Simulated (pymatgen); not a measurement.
# K₂MgCl₄ seen with X-rays and with neutrons

K₂MgCl₄ in the tetragonal space group I4/mmm; a = 4.928 Å and c = 15.619 Å (computed by DFT). The two patterns below are simulations from the same structure, for Cu Kα radiation (1.5418 Å) and neutrons of 1.594 Å (without magnetic scattering). The axis Q = 4π sin θ/λ doesn’t depend on the wavelength, so lines of the same planes stand at the same place.

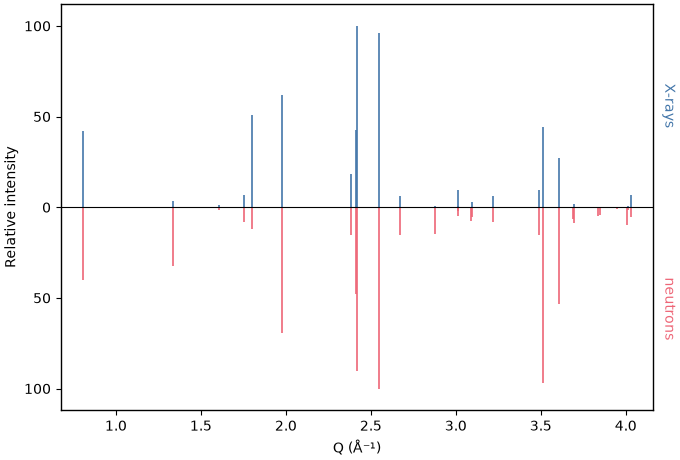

In the range that both cover, (114) (d = 2.600 Å) is the strongest line with X-rays and (200) (d = 2.464 Å) with neutrons. (206) goes from 44 % with X-rays to 97 % with neutrons. (110) goes from 51 % with X-rays to 12 % with neutrons. X-rays scatter from electrons, so K with 19 of them outweighs Mg with 12, and the atoms' scattering falls off towards high Q. Neutrons scatter from nuclei, without such a fall-off, and with scattering lengths that have nothing to do with the number of electrons: 3.7 fm for K, 9.6 fm for Cl and 5.4 fm for Mg. The X-ray pattern was computed with B factors of 0.8 to 1.1 Å², the neutron pattern with the atoms at rest. Both patterns are scaled to their strongest line in the range shown; lines under about 1 % are missing. The structure is taken as given: this run doesn't tell whether it is the form that the compound takes at room conditions.

What the underlying runs cost (pymatgen, K2MgCl4), all on 1 thread of AMD EPYC 7R43 (Zen 3), shared host:

| run | wall time |
| --- | --- |
| X-ray powder pattern | 5.9 s |
| neutron powder pattern | 6.4 s |
